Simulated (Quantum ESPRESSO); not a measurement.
# Rh (Rhodium) (Fm-3m) in Quantum ESPRESSO: a series of runs

Runs on Rh (Rhodium). Level: PBE. Tasks: phonons.

Program: Quantum ESPRESSO 7.5. These are calculated values, not measurements. Logs are shortened: lines on timing, memory, paths and dates and some standing lists are left out, and cuts for length are marked.

## 1. The crystal as given

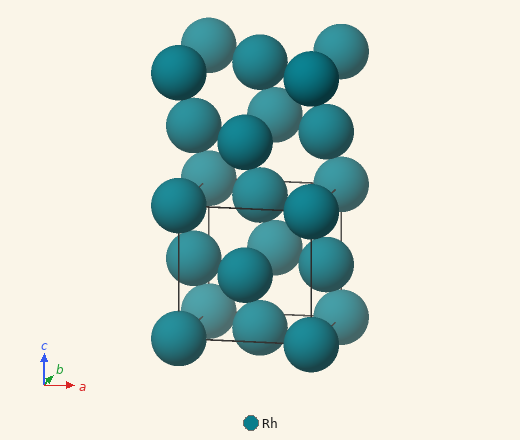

The structure, seen slightly off an axis (rhodium blue).

## 2. Phonons, PBE

File pw.in:

```
&CONTROL
  calculation = 'scf'
  prefix = 'pwscf'
  outdir = './tmp'
  pseudo_dir = './pseudo'
  tprnfor = .true.
  tstress = .true.
  disk_io = 'low'
/
&SYSTEM
  ibrav = 0
  nat = 1
  ntyp = 1
  ecutwfc = 45
  ecutrho = 360
  nbnd = 13
  occupations = 'smearing'
  smearing = 'mv'
  degauss = 0.01469973
/
&ELECTRONS
  conv_thr = 2d-10
  electron_maxstep = 120
  mixing_beta = 0.5
/
ATOMIC_SPECIES
Rh   102.9055 rh_pbe_v1.4.uspp.F.UPF
CELL_PARAMETERS angstrom
   0.0000000000    1.8978500000    1.8978500000
   1.8978500000    0.0000000000    1.8978500000
   1.8978500000    1.8978500000    0.0000000000
ATOMIC_POSITIONS crystal
Rh     0.0000000000    0.0000000000    0.0000000000
K_POINTS automatic
8 8 8 0 0 0
```

File scf2.in:

```
&CONTROL
  calculation = 'scf'
  prefix = 'pwscf'
  outdir = './tmp'
  pseudo_dir = './pseudo'
  tprnfor = .true.
  tstress = .true.
  disk_io = 'low'
/
&SYSTEM
  ibrav = 0
  nat = 1
  ntyp = 1
  ecutwfc = 45
  ecutrho = 360
  nbnd = 13
  occupations = 'smearing'
  smearing = 'mv'
  degauss = 0.01469973
/
&ELECTRONS
  conv_thr = 1d-13
  electron_maxstep = 120
  mixing_beta = 0.5
  startingpot = 'file'
  startingwfc = 'file'
/
ATOMIC_SPECIES
Rh   102.9055 rh_pbe_v1.4.uspp.F.UPF
CELL_PARAMETERS angstrom
   0.0000000000    1.8978500000    1.8978500000
   1.8978500000    0.0000000000    1.8978500000
   1.8978500000    1.8978500000    0.0000000000
ATOMIC_POSITIONS crystal
Rh     0.0000000000    0.0000000000    0.0000000000
K_POINTS automatic
8 8 8 0 0 0
```

File ph.in:

```
phonons of Rh
&INPUTPH
  prefix = 'pwscf'
  outdir = './tmp'
  tr2_ph = 1d-18
  fildyn = 'dyn'
  niter_ph = 90
  alpha_mix(1) = 0.4
/
0.3535533906 0.3535533906 0.3535533906
```

Potentials or basis: GBRV 1.5 PBE.

On the command line:

```
OMP_NUM_THREADS=1 pw.x -in pw.in > pw.out
OMP_NUM_THREADS=1 pw.x -in scf2.in > scf2.out
OMP_NUM_THREADS=1 ph.x -in ph.in > ph.out
```

pw.out:

```text
This program is part of the open-source Quantum ESPRESSO suite
     for quantum simulation of materials; please cite
[... 9 lines left out ...]
     --------------------
     sticks:   dense  smooth     PW     G-vecs:    dense   smooth      PW
     Sum         649     313    109                10777     3719     725

     Using Slab Decomposition

     bravais-lattice index     =            0
     lattice parameter (alat)  =       5.0720  a.u.
     unit-cell volume          =      92.2597 (a.u.)^3
     number of atoms/cell      =            1
     number of atomic types    =            1
     number of electrons       =        15.00
     number of Kohn-Sham states=           13
     kinetic-energy cutoff     =      45.0000  Ry
     charge density cutoff     =     360.0000  Ry
     scf convergence threshold =      2.0E-10
     mixing beta               =       0.5000
     number of iterations used =            8  plain     mixing
     Exchange-correlation=  SLA  PW   PBX  PBC
                           (   1   4   3   4   0   0   0)

     celldm(1)=   5.071959  celldm(2)=   0.000000  celldm(3)=   0.000000
     celldm(4)=   0.000000  celldm(5)=   0.000000  celldm(6)=   0.000000

[... 8 lines left out ...]
               b(3) = (  0.707107  0.707107 -0.707107 )

     PseudoPot. # 1 for Rh read from file:
     rh_pbe_v1.4.uspp.F.UPF
     Pseudo is Ultrasoft + core correction, Zval = 15.0
     Generated by new atomic code, or converted to UPF format
     Using radial grid of  969 points,  7 beta functions with:
                l(1) =   0
                l(2) =   0
                l(3) =   1
                l(4) =   1
                l(5) =   2
                l(6) =   2
                l(7) =   2
     Q(r) pseudized with  8 coefficients,  rinner =    1.200   1.200   1.200
                                                       1.200   1.200

     atomic species   valence    mass     pseudopotential
     Rh               15.00   102.90550     Rh( 1.00)

     48 Sym. Ops., with inversion, found

   Cartesian axes

     site n.     atom                  positions (alat units)
         1        Rh     tau(   1) = (   0.0000000   0.0000000   0.0000000  )

     number of k points=    29  Marzari-Vanderbilt smearing, width (Ry)=  0.0147
                       cart. coord. in units 2pi/alat
        k(    1) = (   0.0000000   0.0000000   0.0000000), wk =   0.0039062
        k(    2) = (   0.0883883   0.0883883  -0.0883883), wk =   0.0312500
        k(    3) = (   0.1767767   0.1767767  -0.1767767), wk =   0.0312500
        k(    4) = (   0.2651650   0.2651650  -0.2651650), wk =   0.0312500
        k(    5) = (  -0.3535534  -0.3535534   0.3535534), wk =   0.0156250
        k(    6) = (   0.1767767   0.0000000   0.0000000), wk =   0.0234375
[... 21 lines left out ...]
        k(   28) = (  -0.7071068   0.1767767  -0.0000000), wk =   0.0468750
        k(   29) = (  -0.7071068   0.3535534   0.0000000), wk =   0.0234375

     Dense  grid:    10777 G-vectors     FFT dimensions: (  32,  32,  32)

     Smooth grid:     3719 G-vectors     FFT dimensions: (  24,  24,  24)

     Initial potential from superposition of free atoms

     starting charge      14.4999, renormalised to      15.0000

     negative rho (up, down):  5.736E-02 0.000E+00
     Starting wfcs are   12 randomized atomic wfcs +    1 random wfcs

     Self-consistent Calculation

     iteration #  1     ecut=    45.00 Ry     beta= 0.50
     Davidson diagonalization with overlap
     ethr =  1.00E-02,  avg # of iterations =  4.1

     negative rho (up, down):  5.939E-02 0.000E+00
[... 58 lines left out ...]
     iteration #  8     ecut=    45.00 Ry     beta= 0.50
     Davidson diagonalization with overlap
     ethr =  1.51E-11,  avg # of iterations =  2.0

     negative rho (up, down):  5.925E-02 0.000E+00

     End of self-consistent calculation

          k = 0.0000 0.0000 0.0000 (   459 PWs)   bands (ev):

   -24.8063 -24.8063 -24.8063  13.5275  18.4590  18.4590  18.4590  20.5778
    20.5778  38.1282  43.6491  43.6491  43.6491

          k = 0.0884 0.0884-0.0884 (   489 PWs)   bands (ev):
[... 16 lines left out ...]
   -25.5547 -24.9097 -24.9097  15.3844  18.3838  18.3838  22.1525  22.1525
    22.2703  30.2510  37.5381  43.4067  43.4067

          k = 0.1768 0.0000 0.0000 (   487 PWs)   bands (ev):

   -24.9161 -24.8470 -24.8470  14.3388  17.9369  18.8905  18.8905  20.0387
    20.7852  39.2617  41.7336  43.3971  43.3971

          k = 0.2652 0.0884-0.0884 (   477 PWs)   bands (ev):
[... 21 lines left out ...]
   -25.2816 -24.9612 -24.8664  16.0441  18.0647  18.6538  19.1138  20.3403
    22.3128  35.8117  39.1549  42.7080  45.7056

          k = 0.0000-0.1768 0.1768 (   481 PWs)   bands (ev):

   -25.0508 -24.8912 -24.8297  15.0324  17.8340  18.9107  19.0342  19.9796
    21.0171  39.2514  39.6399  43.3632  46.6479

          k = 0.3536 0.0000 0.0000 (   480 PWs)   bands (ev):

   -25.1714 -24.9445 -24.9445  15.8739  16.8408  19.6317  20.0991  20.0991
    21.3116  40.2047  40.6321  40.6321  41.7980

          k = 0.4419 0.0884-0.0884 (   463 PWs)   bands (ev):
[... 11 lines left out ...]
   -25.4078 -25.1797 -24.9638  16.5907  17.5175  18.6499  19.7761  21.5638
    27.2005  30.9672  35.7242  41.3283  41.4225

          k = 0.0000-0.3536 0.3536 (   481 PWs)   bands (ev):

   -25.3446 -25.1231 -24.9103  17.1179  17.6375  18.0729  19.6638  20.4702
    24.6526  35.0368  35.7241  41.3280  44.7933

          k = 0.5303-0.0000 0.0000 (   464 PWs)   bands (ev):

   -25.4139 -25.0410 -25.0410  15.6069  15.9089  21.6947  21.6947  21.8793
    22.3059  36.8298  36.8298  37.0202  44.0170

          k =-0.0884-0.6187 0.6187 (   464 PWs)   bands (ev):

   -25.4615 -25.1143 -25.0560  15.5620  15.9496  20.8863  21.4982  22.3926
    25.7571  33.6742  34.9737  36.3811  44.0459

          k = 0.0000-0.5303 0.5303 (   470 PWs)   bands (ev):

   -25.3905 -25.2419 -25.0242  16.0055  16.7559  19.4826  20.8830  21.9531
    29.4712  30.2636  33.6867  38.2782  42.9390

          k =-0.7071 0.0000 0.0000 (   468 PWs)   bands (ev):

   -25.5108 -25.0808 -25.0808  15.1902  15.5585  22.1285  22.5701  22.5701
    24.8296  33.8889  35.0965  35.0965  44.5889

          k = 0.3536 0.1768 0.0000 (   466 PWs)   bands (ev):

   -25.2520 -24.9972 -24.9053  16.4472  17.1274  18.4736  20.0994  20.3034
    22.3848  37.3283  38.6138  41.5622  43.8440

          k =-0.2652-0.4419 0.6187 (   473 PWs)   bands (ev):
[... 16 lines left out ...]
   -25.3847 -25.2121 -25.0426  16.3934  16.9625  18.6747  20.5871  22.1934
    28.5806  31.2047  35.0246  36.2846  44.9771

          k = 0.0000-0.3536 0.5303 (   468 PWs)   bands (ev):

   -25.3449 -25.2474 -25.0041  16.9441  17.5373  17.7639  20.2931  21.6887
    27.6735  32.7455  33.8175  38.0733  45.0690

          k =-0.7071 0.1768-0.0000 (   470 PWs)   bands (ev):

   -25.4491 -25.1451 -25.0847  15.7425  16.1152  20.2183  21.3575  22.5718
    27.6239  33.4077  34.0651  34.5708  45.5031

          k =-0.7071 0.3536 0.0000 (   464 PWs)   bands (ev):

   -25.2984 -25.2984 -25.0887  16.5021  17.7278  17.7278  20.3664  22.5735
    31.2515  31.2515  32.9595  34.2915  48.0211

     the Fermi energy is    21.6028 ev

!    total energy              =    -171.19881206 Ry
     estimated scf accuracy    <          3.6E-12 Ry
     smearing contrib. (-TS)   =      -0.00054555 Ry
     internal energy E=F+TS    =    -171.19826651 Ry

     The total energy is F=E-TS. E is the sum of the following terms:
     one-electron contribution =     -22.28620319 Ry
     hartree contribution      =      24.88156045 Ry
     xc contribution           =     -29.97403369 Ry
     ewald contribution        =    -143.81959008 Ry

     convergence has been achieved in   8 iterations

     negative rho (up, down):  5.925E-02 0.000E+00

     Forces acting on atoms (cartesian axes, Ry/au):

     atom    1 type  1   force =     0.00000000    0.00000000    0.00000000

     Total force =     0.000000     Total SCF correction =     0.000000

     Computing stress (Cartesian axis) and pressure

     negative rho (up, down):  5.925E-02 0.000E+00
          total   stress  (Ry/bohr**3)                   (kbar)     P=       89.46
   0.00060811   0.00000000  -0.00000000           89.46        0.00       -0.00
   0.00000000   0.00060811  -0.00000000            0.00       89.46       -0.00
  -0.00000000  -0.00000000   0.00060811           -0.00       -0.00       89.46

=------------------------------------------------------------------------------=
   JOB DONE.
=------------------------------------------------------------------------------=
```

scf2.out:

```text
This program is part of the open-source Quantum ESPRESSO suite
     for quantum simulation of materials; please cite
[... 9 lines left out ...]
     --------------------
     sticks:   dense  smooth     PW     G-vecs:    dense   smooth      PW
     Sum         649     313    109                10777     3719     725
[... 303 lines left out ...]
   0.00060827   0.00000000   0.00000000           89.48        0.00        0.00
  -0.00000000   0.00060827   0.00000000           -0.00       89.48        0.00
   0.00000000   0.00000000   0.00060827            0.00        0.00       89.48

=------------------------------------------------------------------------------=
   JOB DONE.
=------------------------------------------------------------------------------=
```

It took 2 min on 1 thread of Arm Neoverse N1, shared host; peak memory 0.09 GiB.

Results:

```yaml
Free_energy: -2329.2785 eV
Pressure: 8.9 GPa
Band_gap_on_the_k_mesh: none (metal or under the smearing width)
Highest_phonon_frequency_at_the_q_point_run: 243 cm⁻¹
```

Phonon frequencies in cm⁻¹ (negative: imaginary):
| q point | frequencies |
| --- | --- |
| (0.500, 0.500, 0.500) | 126 126 243 |

Phonon modes at q = (0.500, 0.500, 0.500) in reciprocal lattice units:
| mode | symmetry | cm⁻¹ |
| --- | --- | --- |
| 1 | E_u | 126 |
| 2 | E_u | 126 |
| 3 | A_2u | 243 |

Caveat: the k mesh is coarse; the mesh is thin for the phonons of a metal; the cell is more than 3 GPa from zero pressure, which shifts response properties.

## 3. Phonons, PBE

pw.in: that of step 2 with these lines changed.

```diff
@@ -13,5 +13,4 @@
   ntyp = 1
-  ecutwfc = 45
-  ecutrho = 360
-  nbnd = 13
+  ecutwfc = 60
+  nbnd = 15
   occupations = 'smearing'
@@ -26,3 +25,3 @@
 ATOMIC_SPECIES
-Rh   102.9055 rh_pbe_v1.4.uspp.F.UPF
+Rh   102.9055 Rh_ONCV_PBE-1.0.oncvpsp.upf
 CELL_PARAMETERS angstrom
```

scf2.in: that of step 2 with these lines changed.

```diff
@@ -13,5 +13,4 @@
   ntyp = 1
-  ecutwfc = 45
-  ecutrho = 360
-  nbnd = 13
+  ecutwfc = 60
+  nbnd = 15
   occupations = 'smearing'
@@ -28,3 +27,3 @@
 ATOMIC_SPECIES
-Rh   102.9055 rh_pbe_v1.4.uspp.F.UPF
+Rh   102.9055 Rh_ONCV_PBE-1.0.oncvpsp.upf
 CELL_PARAMETERS angstrom
```

ph.in is that of step 2.

Potentials or basis: SSSP 1.3 efficiency PBE.

On the command line:

```
OMP_NUM_THREADS=1 pw.x -in pw.in > pw.out
OMP_NUM_THREADS=1 pw.x -in scf2.in > scf2.out
OMP_NUM_THREADS=1 ph.x -in ph.in > ph.out
```

pw.out:

```text
This program is part of the open-source Quantum ESPRESSO suite
     for quantum simulation of materials; please cite
[... 9 lines left out ...]
     --------------------
     sticks:   dense  smooth     PW     G-vecs:    dense   smooth      PW
     Sum         433     433    139                 5817     5817    1067

     Using Slab Decomposition

     bravais-lattice index     =            0
     lattice parameter (alat)  =       5.0720  a.u.
     unit-cell volume          =      92.2597 (a.u.)^3
     number of atoms/cell      =            1
     number of atomic types    =            1
     number of electrons       =        17.00
     number of Kohn-Sham states=           15
     kinetic-energy cutoff     =      60.0000  Ry
     charge density cutoff     =     240.0000  Ry
     scf convergence threshold =      2.0E-10
     mixing beta               =       0.5000
     number of iterations used =            8  plain     mixing
     Exchange-correlation= PBE
                           (   1   4   3   4   0   0   0)

     celldm(1)=   5.071959  celldm(2)=   0.000000  celldm(3)=   0.000000
     celldm(4)=   0.000000  celldm(5)=   0.000000  celldm(6)=   0.000000

[... 8 lines left out ...]
               b(3) = (  0.707107  0.707107 -0.707107 )

     PseudoPot. # 1 for Rh read from file:
     Rh_ONCV_PBE-1.0.oncvpsp.upf
     Pseudo is Norm-conserving, Zval = 17.0
     Generated using ONCVPSP code by D. R. Hamann
     Using radial grid of 1442 points,  6 beta functions with:
                l(1) =   0
[... 65 lines left out ...]
     ethr =  2.37E-05,  avg # of iterations =  3.1

     total energy              =    -216.92355436 Ry
     estimated scf accuracy    <       0.00421971 Ry
[... 36 lines left out ...]
     iteration #  7     ecut=    60.00 Ry     beta= 0.50
     Davidson diagonalization with overlap
     ethr =  2.29E-12,  avg # of iterations =  2.0

     End of self-consistent calculation

          k = 0.0000 0.0000 0.0000 (   725 PWs)   bands (ev):

   -55.4563 -22.9100 -22.9100 -22.9100  15.4886  20.3553  20.3553  20.3553
    22.4744  22.4744  39.8404  45.3337  45.3337  45.3337  50.7089
[... 93 lines left out ...]
   -55.3063 -23.4928 -23.3445 -23.1273  17.9164  18.6671  21.3870  22.7799
    23.8350  31.3891  32.1782  35.5969  40.1587  44.7774  53.2479

          k =-0.7071 0.0000 0.0000 (   740 PWs)   bands (ev):

   -55.3032 -23.6127 -23.1838 -23.1838  17.1082  17.4619  24.0192  24.4498
    24.4498  26.7731  35.8069  36.9810  36.9810  46.5308  46.7335

          k = 0.3536 0.1768 0.0000 (   723 PWs)   bands (ev):
[... 26 lines left out ...]
   -55.3142 -23.4471 -23.3501 -23.1073  18.8549  19.4512  19.6686  22.1930
    23.5725  29.5881  34.6613  35.7210  39.9550  46.8300  49.7341

          k =-0.7071 0.1768-0.0000 (   730 PWs)   bands (ev):

   -55.3031 -23.5512 -23.2480 -23.1878  17.6595  18.0193  22.1198  23.2523
    24.4515  29.5462  35.3185  35.9688  36.4714  47.3257  49.4725

          k =-0.7071 0.3536 0.0000 (   724 PWs)   bands (ev):

   -55.3030 -23.4010 -23.4010 -23.1917  18.4178  19.6326  19.6326  22.2658
    24.4532  33.1700  33.1700  34.8685  36.1963  49.6818  49.6818

     the Fermi energy is    23.4903 ev

!    total energy              =    -216.92406290 Ry
     estimated scf accuracy    <          4.8E-12 Ry
     smearing contrib. (-TS)   =      -0.00057175 Ry
     internal energy E=F+TS    =    -216.92349115 Ry

     The total energy is F=E-TS. E is the sum of the following terms:
     one-electron contribution =     -44.16899526 Ry
     hartree contribution      =      33.95967884 Ry
     xc contribution           =     -21.98590122 Ry
     ewald contribution        =    -184.72827351 Ry

     convergence has been achieved in   7 iterations

     Forces acting on atoms (cartesian axes, Ry/au):

     atom    1 type  1   force =     0.00000000    0.00000000    0.00000000

     Total force =     0.000000     Total SCF correction =     0.000000

     Computing stress (Cartesian axis) and pressure

          total   stress  (Ry/bohr**3)                   (kbar)     P=       78.08
   0.00053077   0.00000000  -0.00000000           78.08        0.00       -0.00
   0.00000000   0.00053077   0.00000000            0.00       78.08        0.00
  -0.00000000   0.00000000   0.00053077           -0.00        0.00       78.08

=------------------------------------------------------------------------------=
   JOB DONE.
=------------------------------------------------------------------------------=
```

ph.out:

```text
This program is part of the open-source Quantum ESPRESSO suite
     for quantum simulation of materials; please cite
         "P. Giannozzi et al., J. Phys.:Condens. Matter 21 395502 (2009);
         "P. Giannozzi et al., J. Phys.:Condens. Matter 29 465901 (2017);
         "P. Giannozzi et al., J. Chem. Phys. 152 154105 (2020);
     in publications or presentations arising from this work. More details at

     IMPORTANT: XC functional enforced from input :
[... 269 lines left out ...]
     freq (   3-   3) =        240.8  [cm-1]   --> A_2u L_2'

     INITIALIZATION:

     DYNAMICAL MATRIX:

      Additional routines

=------------------------------------------------------------------------------=
   JOB DONE.
=------------------------------------------------------------------------------=
```

It took 1.9 min on 1 thread of Arm Neoverse N1, shared host; peak memory 0.09 GiB.

What came out:

```yaml
Free_energy: -2951.4022 eV
Pressure: 7.8 GPa
Band_gap_on_the_k_mesh: none (metal or under the smearing width)
Highest_phonon_frequency_at_the_q_point_run: 241 cm⁻¹
```

Levels at points of the mesh, in eV from the Fermi level:
| k point | band 6 | band 7 | band 8 | band 9 | band 10 | band 11 |
| --- | --- | --- | --- | --- | --- | --- |
| (0.00, 0.00, 0.00) | -3.14 | -3.14 | -3.14 | -1.02 | -1.02 | 16.35 |
| (0.00, 0.00, -0.50) | -3.20 | -3.20 | 0.55 | 0.55 | 0.73 | 8.67 |
| (0.00, -0.50, -0.50) | -6.03 | 0.53 | 0.96 | 0.96 | 3.28 | 12.32 |

Phonon frequencies in cm⁻¹ (negative: imaginary):
| q point | frequencies |
| --- | --- |
| (0.500, 0.500, 0.500) | 124 124 241 |

Phonon modes at q = (0.500, 0.500, 0.500) in reciprocal lattice units:
| mode | symmetry | cm⁻¹ |
| --- | --- | --- |
| 1 | E_u | 124 |
| 2 | E_u | 124 |
| 3 | A_2u | 241 |

Caveat: the k mesh is coarse; the mesh is thin for the phonons of a metal; the cell is more than 3 GPa from zero pressure, which shifts response properties.

(Part 1 of 2 ends here.)
